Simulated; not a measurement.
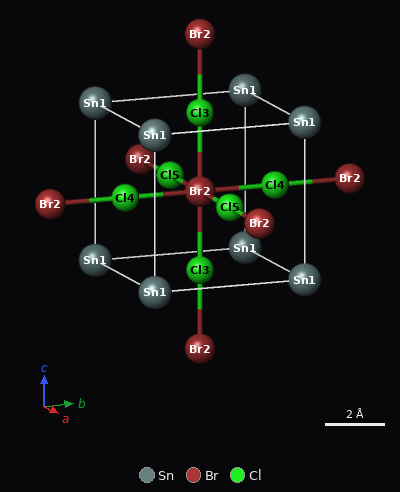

*The input geometry (ball-and-stick view of the cell of the calculation, seen slightly off an axis; bonded neighbours outside the cell are drawn too; atoms are numbered from 1 in the order of the input).*

# Geometry relaxation of SnBrCl3 (part 1 of 2)

SnBrCl3 (5 atoms in the cell), computed with DFT PBE, scalar-relativistic, plane waves, PAW, no spin polarisation.

The structure was made by a generator, so it may or may not be a known phase. Figures and captions count atoms from 1; the log counts them from 0 in places.

The input:
```yaml
crystal:
  lattice:
    - [5.5506494, 0.0, 0.0]
    - [0.0, 5.5506494, 0.0]
    - [0.0, 0.0, 5.5506494]
  atoms:
    - { symbol: Sn, position: [0.0, 0.0, 0.0] }
    - { symbol: Br, position: [0.5, 0.5, 0.5] }
    - { symbol: Cl, position: [0.5, 0.5, 0.0] }
    - { symbol: Cl, position: [0.5, 0.0, 0.5] }
    - { symbol: Cl, position: [0.0, 0.5, 0.5] }
basis:
  ecutwfc: 420
kpoints:
  mp_grid: { grid: [8, 8, 8] }
hamiltonian:
  xc: pbe
scf:
  occupations: { method: gaussian, width: 0.1 }
output:
  forces: true
  stress: true
  eigenvalues: true
  write_density: true
  write_potential: true
  elf: true
  volumetric_format: npy
relax:
  adjacent_minimum: "off"
  f_tol: 0.01
  max_steps: 80
  cell: { stress_tol: 0.05 }
```

Run on 1 thread of Intel Xeon (Sapphire Rapids), 32 GiB of memory available, shared host.

Command:
```bash
dft run input.yaml --threads 1 --pin off --max-ram 2560MiB --backend cpu --events-out ev --progress --plain --runs-dir out
```

What the program printed:
```
Engine: dft, x86_64-unknown-linux-gnu
Pseudopotentials: kind: paw
Pseudopotential: Sn, paw, valence charge 14, recommended cutoff 420 eV (normal), Sn.paw
Pseudopotential: Br, paw, valence charge 7, recommended cutoff 420 eV (normal), Br.paw
Pseudopotential: Cl, paw, valence charge 7, recommended cutoff 420 eV (normal), Cl.paw
Functional definition: PBE
  parameter kappa = 0.804
  parameter beta = 0.06672455060314922
  exchange = pbe_x(kappa = kappa, mu = beta*pi^2/3)
  correlation = pbe_c(beta = beta)
Crystal: 5 atoms, lattice volume = 171.014 Å³
Basis set: ecut = 420 eV, 3407 PW (Γ), exchange–correlation on 80×80×80 points (8 copies of the dense FFT grid, shifted against one another)
Bands: 26, of which v1, the nominal top of the filled ones, is band 21 counted from 1 (20 counted from 0)
Symmetry: 48 space group operations
Space group: Pm-3m (ITA 221), of the structure as read, at distance tolerance 5.6e-5 Å
k-points: 35 of 512
Non-local potential: Sn, projectors of the file, l = 0: 2, l = 1: 2, l = 2: 2, l = 3: 2
Non-local potential: Br, projectors of the file, l = 0: 2, l = 1: 2, l = 2: 2
Non-local potential: Cl, projectors of the file, l = 0: 2, l = 1: 2, l = 2: 2
PAW form: soft (Blöchl's): semilocal exchange-correlation on the pseudo side does not see the compensation charge
PAW one-centre angular grid: Sn, 590 points (default); XC on 64 Gauss nodes
PAW one-centre angular grid: Br, 110 points (default); XC on 64 Gauss nodes
PAW one-centre angular grid: Cl, 110 points (default); XC on 64 Gauss nodes
Initial density: superposition of atomic densities (neutral atoms: chi_scale 0, normalization atom), corrected by the library's trained network
Initial wavefunctions: pseudopotential atomic-orbital guess
Functional: x = pbe(κ = 0.804, μ = 0.2195149727645171), c = pbe(β = 0.06672455060314922)
SCF iter   1: F=—  HF=-12044.970793 eV  |F-HF|=—  |Δ(HF+E_count)|=         —  Δρ=4.55e-3  dr2=1.56e-1  ethr=1.77e-3  ⟨swp⟩=7.7  Hψ=4414  notcnv=0
preconditioner: auto → LDOS  [metal: Δε(μ)=0.015 eV  Ē_g=7.876 eV  σ=0.100 eV  W_gap=0.09  n_scr=26 (ndim 8)  ℏωp=16.1 eV  f_vac=0.030  D(μ)=2.81/eV (n_scr^D=18)  β→1.0]
SCF iter   2: F=—  HF=-12044.977291 eV  |F-HF|=—  |Δ(HF+E_count)|=   6.50e-3  Δρ=9.32e-3  dr2=6.31e-1  ethr=3.72e-4  ⟨swp⟩=2.4  Hψ=1859  notcnv=0  defer=6  recentre
SCF iter   3: F=—  HF=-12044.940777 eV  |F-HF|=—  |Δ(HF+E_count)|=   3.65e-2  Δρ=2.71e-3  dr2=5.80e-2  ethr=3.72e-4  ⟨swp⟩=2.1  Hψ=1430  notcnv=0  defer=6
SCF iter   4: F=—  HF=-12044.933591 eV  |F-HF|=—  |Δ(HF+E_count)|=   7.19e-3  Δρ=1.84e-3  dr2=2.54e-2  ethr=1.38e-4  ⟨swp⟩=1.0  Hψ=1190  notcnv=0  defer=4
SCF iter   5: F=—  HF=-12044.929200 eV  |F-HF|=—  |Δ(HF+E_count)|=   4.39e-3  Δρ=6.31e-4  dr2=2.81e-3  ethr=6.04e-5  ⟨swp⟩=1.0  Hψ=903  notcnv=0  defer=4
SCF iter   6: F=—  HF=-12044.928958 eV  |F-HF|=—  |Δ(HF+E_count)|=   2.42e-4  Δρ=1.26e-4  dr2=8.22e-5  ethr=6.69e-6  ⟨swp⟩=1.3  Hψ=914  notcnv=0  defer=4
SCF iter   7: F=—  HF=-12044.929018 eV  |F-HF|=—  |Δ(HF+E_count)|=   6.05e-5  Δρ=2.78e-4  dr2=6.38e-4  ethr=1.96e-7  ⟨swp⟩=2.0  Hψ=1414  notcnv=0  defer=4
SCF iter   8: F=—  HF=-12044.928947 eV  |F-HF|=—  |Δ(HF+E_count)|=   7.15e-5  Δρ=5.52e-5  dr2=2.46e-5  ethr=1.96e-7  ⟨swp⟩=2.4  Hψ=1364  notcnv=0  defer=4
SCF iter   9: F=—  HF=-12044.928944 eV  |F-HF|=—  |Δ(HF+E_count)|=   2.99e-6  Δρ=1.28e-5  dr2=1.32e-6  ethr=5.86e-8  ⟨swp⟩=1.1  Hψ=905  notcnv=0  defer=4
SCF iter  10: F=-12044.928944 eV  HF=-12044.928944 eV  |F-HF|=3.35e-8  |Δ(HF+E_count)|=   1.67e-7  Δρ=2.84e-6  dr2=3.89e-8  ethr=2.38e-10  ⟨swp⟩=10.5  Hψ=7389  notcnv=0
SCF 1 converged in 10 iterations: F = -12044.928944 eV  dr2 = 3.89e-8
  greatest PAW one-centre occupation: 0.993 electrons in one spin orbital (limit 2), on the Sn atom at site 0 (counted from 0), in its partial waves of l = 2
relax step   1: F+E_penalty+E_count = -12044.92894355 eV  Δ(F+E_penalty+E_count) = +0.000e0 eV  max|allowed force component| = 8.388e-30 eV/Å  Δτ_max = 0.0000 Å  P = -2.240 GPa  Ω = 171.014 Å³  (10 SCF iters, dr2 threshold 1.00e-7 eV, accepted)
Crystal: 5 atoms, lattice volume = 161.527 Å³
Basis set: ecut = 420 eV, 3119 PW (Γ), exchange–correlation on 80×80×80 points (8 copies of the dense FFT grid, shifted against one another)
Initial density: handed on by an earlier stage of this run
Initial wavefunctions: those handed on with the density
iter 1 solved again at ethr=9.42e-4 eV; its pass at ethr=3.10e-3 eV (dr2=3.96e-1 eV) is discarded
SCF iter   1: F=—  HF=-12045.063377 eV  |F-HF|=—  |Δ(HF+E_count)|=         —  Δρ=6.98e-3  dr2=3.98e-1  ethr=9.42e-4  ⟨swp⟩=1.0  Hψ=4892  notcnv=0
preconditioner: auto → LDOS  [metal: Δε(μ)=0.056 eV  Ē_g=7.938 eV  σ=0.100 eV  W_gap=0.31  n_scr=26 (ndim 8)  ℏωp=16.5 eV  f_vac=0.024  D(μ)=6.76/eV (n_scr^D=56)  β→1.0]
SCF iter   2: F=—  HF=-12045.033494 eV  |F-HF|=—  |Δ(HF+E_count)|=   2.99e-2  Δρ=9.04e-4  dr2=2.66e-3  ethr=9.42e-4  ⟨swp⟩=1.9  Hψ=964  notcnv=0
SCF iter   3: F=—  HF=-12045.033665 eV  |F-HF|=—  |Δ(HF+E_count)|=   1.72e-4  Δρ=5.87e-4  dr2=1.43e-3  ethr=6.34e-6  ⟨swp⟩=2.0  Hψ=1882  notcnv=0
SCF iter   4: F=—  HF=-12045.033566 eV  |F-HF|=—  |Δ(HF+E_count)|=   9.98e-5  Δρ=2.17e-4  dr2=1.61e-4  ethr=3.40e-6  ⟨swp⟩=2.0  Hψ=1315  notcnv=0
SCF iter   5: F=—  HF=-12045.033562 eV  |F-HF|=—  |Δ(HF+E_count)|=   3.59e-6  Δρ=4.76e-5  dr2=1.08e-5  ethr=3.84e-7  ⟨swp⟩=2.1  Hψ=1412  notcnv=0
SCF iter   6: F=-12045.033562 eV  HF=-12045.033562 eV  |F-HF|=5.55e-8  |Δ(HF+E_count)|=   1.64e-7  Δρ=1.06e-5  dr2=3.36e-7  ethr=1.19e-9  ⟨swp⟩=11.9  Hψ=8446  notcnv=0
SCF 2 converged in 6 iterations: F = -12045.033562 eV  dr2 = 3.36e-7
relax step   2: F+E_penalty+E_count = -12045.03356221 eV  Δ(F+E_penalty+E_count) = -1.046e-1 eV  max|allowed force component| = 4.654e-30 eV/Å  Δτ_max = 0.0000 Å  P = -1.222 GPa  Ω = 161.527 Å³  energy of the carried Pulay correction = +3.591e-4 eV  (6 SCF iters, dr2 threshold 5.00e-7 eV, accepted)
Crystal: 5 atoms, lattice volume = 151.452 Å³
Basis set: ecut = 420 eV, 2945 PW (Γ), exchange–correlation on 80×80×80 points (8 copies of the dense FFT grid, shifted against one another)
iter 1 solved again at ethr=1.46e-3 eV; its pass at ethr=3.10e-3 eV (dr2=6.14e-1 eV) is discarded
SCF iter   1: F=—  HF=-12045.110971 eV  |F-HF|=—  |Δ(HF+E_count)|=         —  Δρ=9.07e-3  dr2=6.17e-1  ethr=1.46e-3  ⟨swp⟩=1.0  Hψ=4886  notcnv=0
preconditioner: auto → LDOS  [metal: Δε(μ)=0.030 eV  Ē_g=8.226 eV  σ=0.100 eV  W_gap=0.17  n_scr=26 (ndim 8)  ℏωp=17.1 eV  f_vac=0.013  D(μ)=6.87/eV (n_scr^D=56)  β→1.0]
SCF iter   2: F=—  HF=-12045.064411 eV  |F-HF|=—  |Δ(HF+E_count)|=   4.66e-2  Δρ=1.08e-3  dr2=3.12e-3  ethr=1.46e-3  ⟨swp⟩=2.0  Hψ=961  notcnv=0
SCF iter   3: F=—  HF=-12045.064779 eV  |F-HF|=—  |Δ(HF+E_count)|=   3.68e-4  Δρ=6.51e-4  dr2=1.64e-3  ethr=7.44e-6  ⟨swp⟩=2.0  Hψ=1885  notcnv=0
SCF iter   4: F=—  HF=-12045.064718 eV  |F-HF|=—  |Δ(HF+E_count)|=   6.17e-5  Δρ=2.44e-4  dr2=1.27e-4  ethr=3.91e-6  ⟨swp⟩=2.0  Hψ=1314  notcnv=0
SCF iter   5: F=—  HF=-12045.064718 eV  |F-HF|=—  |Δ(HF+E_count)|=   2.19e-7  Δρ=5.08e-5  dr2=9.33e-6  ethr=3.03e-7  ⟨swp⟩=2.0  Hψ=1480  notcnv=0
SCF iter   6: F=-12045.064719 eV  HF=-12045.064719 eV  |F-HF|=1.47e-7  |Δ(HF+E_count)|=   8.51e-7  Δρ=1.04e-5  dr2=1.52e-7  ethr=1.19e-9  ⟨swp⟩=12.0  Hψ=8462  notcnv=0
SCF 3 converged in 6 iterations: F = -12045.064719 eV  dr2 = 1.52e-7
relax step   3: F+E_penalty+E_count = -12045.06471879 eV  Δ(F+E_penalty+E_count) = -3.116e-2 eV  max|allowed force component| = 4.142e-30 eV/Å  Δτ_max = 0.0000 Å  P = +0.339 GPa  Ω = 151.452 Å³  energy of the carried Pulay correction = +7.638e-4 eV  (6 SCF iters, dr2 threshold 5.00e-7 eV, accepted)
Crystal: 5 atoms, lattice volume = 153.530 Å³
Basis set: ecut = 420 eV, 2969 PW (Γ), exchange–correlation on 80×80×80 points (8 copies of the dense FFT grid, shifted against one another)
iter 1 solved again at ethr=2.71e-5 eV; its pass at ethr=3.10e-3 eV (dr2=1.14e-2 eV) is discarded
SCF iter   1: F=—  HF=-12045.068230 eV  |F-HF|=—  |Δ(HF+E_count)|=         —  Δρ=1.19e-3  dr2=1.12e-2  ethr=2.71e-5  ⟨swp⟩=2.0  Hψ=4457  notcnv=0
preconditioner: auto → LDOS  [metal: Δε(μ)=0.081 eV  Ē_g=8.274 eV  σ=0.100 eV  W_gap=0.38  n_scr=26 (ndim 8)  ℏωp=17.0 eV  f_vac=0.016  D(μ)=2.58/eV (n_scr^D=18)  β→1.0]
SCF iter   2: F=—  HF=-12045.067535 eV  |F-HF|=—  |Δ(HF+E_count)|=   6.95e-4  Δρ=1.21e-3  dr2=9.48e-3  ethr=2.67e-5  ⟨swp⟩=1.4  Hψ=948  notcnv=0
SCF iter   3: F=—  HF=-12045.066634 eV  |F-HF|=—  |Δ(HF+E_count)|=   9.01e-4  Δρ=2.00e-4  dr2=2.27e-4  ethr=2.26e-5  ⟨swp⟩=1.0  Hψ=910  notcnv=0
SCF iter   4: F=—  HF=-12045.066599 eV  |F-HF|=—  |Δ(HF+E_count)|=   3.47e-5  Δρ=7.90e-5  dr2=2.81e-5  ethr=5.40e-7  ⟨swp⟩=2.0  Hψ=1103  notcnv=0
SCF iter   5: F=—  HF=-12045.066598 eV  |F-HF|=—  |Δ(HF+E_count)|=   7.67e-7  Δρ=3.55e-5  dr2=6.89e-6  ethr=6.68e-8  ⟨swp⟩=2.4  Hψ=1684  notcnv=0
SCF iter   6: F=-12045.066598 eV  HF=-12045.066598 eV  |F-HF|=1.29e-7  |Δ(HF+E_count)|=   5.02e-7  Δρ=5.89e-6  dr2=2.18e-7  ethr=6.83e-10  ⟨swp⟩=9.5  Hψ=6992  notcnv=0
SCF 4 converged in 6 iterations: F = -12045.066598 eV  dr2 = 2.18e-7
relax step   4: F+E_penalty+E_count = -12045.06659765 eV  Δ(F+E_penalty+E_count) = -1.879e-3 eV  max|allowed force component| = 4.063e-30 eV/Å  Δτ_max = 0.0000 Å  P = -0.032 GPa  Ω = 153.530 Å³  energy of the carried Pulay correction = +6.782e-4 eV  (6 SCF iters, dr2 threshold 2.87e-7 eV, accepted)
Basis set: ecut = 420 eV, 2969 PW (Γ), exchange–correlation on 72×72×72 points (8 copies of the dense FFT grid, shifted against one another)
Initial wavefunctions: pseudopotential atomic-orbital guess (no wavefunctions were taken with the density)
iter 1 solved again at ethr=3.56e-7 eV; its pass at ethr=3.10e-3 eV (dr2=1.50e-4 eV) is discarded
SCF iter   1: F=—  HF=-12045.065880 eV  |F-HF|=—  |Δ(HF+E_count)|=         —  Δρ=4.85e-5  dr2=7.24e-7  ethr=3.56e-7  ⟨swp⟩=3.8  Hψ=7091  notcnv=0
preconditioner: auto → LDOS  [metal: Δε(μ)=0.083 eV  Ē_g=8.253 eV  σ=0.100 eV  W_gap=0.41  n_scr=26 (ndim 8)  ℏωp=17.0 eV  f_vac=0.018  D(μ)=3.10/eV (n_scr^D=18)  β→1.0]
SCF iter   2: F=—  HF=-12045.065949 eV  |F-HF|=—  |Δ(HF+E_count)|=   6.83e-5  Δρ=1.09e-5  dr2=1.48e-7  ethr=1.72e-9  ⟨swp⟩=2.4  Hψ=1743  notcnv=0
SCF iter   3: F=—  HF=-12045.065948 eV  |F-HF|=—  |Δ(HF+E_count)|=   6.29e-8  Δρ=3.57e-6  dr2=2.53e-8  ethr=3.53e-10  ⟨swp⟩=2.0  Hψ=1419  notcnv=0
SCF iter   4: F=—  HF=-12045.065948 eV  |F-HF|=—  |Δ(HF+E_count)|=   4.12e-9  Δρ=1.03e-6  dr2=1.14e-9  ethr=6.03e-11  ⟨swp⟩=2.0  Hψ=1336  notcnv=0
SCF iter   5: F=—  HF=-12045.065948 eV  |F-HF|=—  |Δ(HF+E_count)|=  1.51e-10  Δρ=1.64e-7  dr2=5.77e-11  ethr=2.72e-12  ⟨swp⟩=2.1  Hψ=1503  notcnv=0
SCF iter   6: F=-12045.065948 eV  HF=-12045.065948 eV  |F-HF|=0.00e0  |Δ(HF+E_count)|=  1.20e-10  Δρ=4.06e-8  dr2=3.57e-12  ethr=1.00e-12  ⟨swp⟩=8.6  Hψ=4916  notcnv=0
SCF 5 converged in 6 iterations: F = -12045.065948 eV  dr2 = 3.57e-12
relax step   5: F+E_penalty+E_count = -12045.06594848 eV  Δ(F+E_penalty+E_count) = +6.492e-4 eV  max|allowed force component| = 2.288e-30 eV/Å  Δτ_max = 0.0000 Å  P = -0.032 GPa  Ω = 153.530 Å³  stress off target by 3.23e-2 GPa  SCF on the basis re-selected at this cell (its energy is not comparable with the rows above)  (6 SCF iters)
```

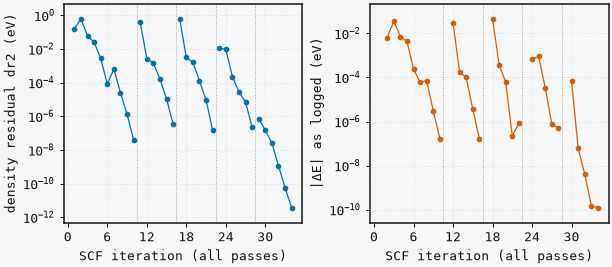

*Convergence of the self-consistent field: density residual dr2 and size of the energy change against the SCF iteration. The dotted lines part the SCF passes of the relaxation: geometry steps, rejected trials and re-solves on a re-selected basis.*

The 5 passes take 6 to 10 iterations each, 34 in all.

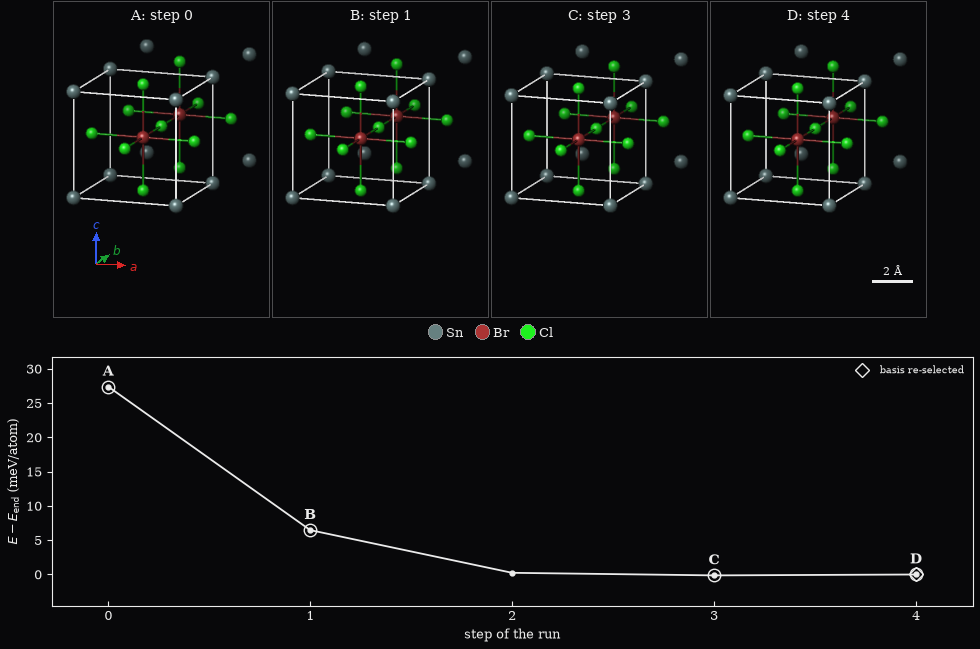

*Frames of the relaxation (ball-and-stick view of the cell of the calculation, repeated 1 × 2 × 1, seen slightly off an axis) above the curves, on which the letters mark them (the first geometry is step 0 here and step 1 in the log).*

The PBE cell relaxation behind this (5 atoms in its input) took 49 s (wall time) on one thread of Intel Xeon Platinum 8488C (Sapphire Rapids). The machine was shared, and the program was a development build.
